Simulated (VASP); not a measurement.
# Band structure of LaCoPO by spin

LaCoPO, tetragonal, space group P4/nmm (No. 129); a = 3.908 Å and c = 8.013 Å. An LDA+U calculation by VASP (6 × 6 × 3 k-points). The cell of 8 atoms carries a moment of 1.39 μB. Zero is the Fermi level, the same for both spins.

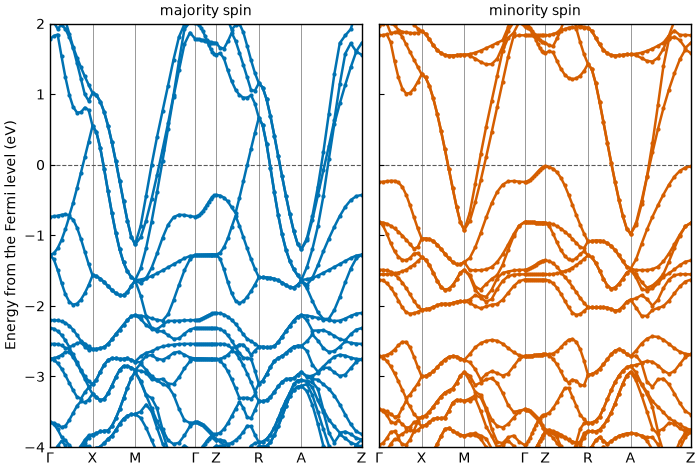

Four majority bands cross the Fermi level. Two minority bands cross the Fermi level. The bands are those of this one magnetic state; whether another order of the moments lies lower isn't tested here.

Measured cost: 6.5 min on 4 MPI ranks of AMD EPYC 7R43 (Zen 3), shared host (VASP, SCF and bands, LDA+U, spin-polarised, LaCoPO, 8 atoms, k-mesh 6×6×3, cutoff 520 eV).
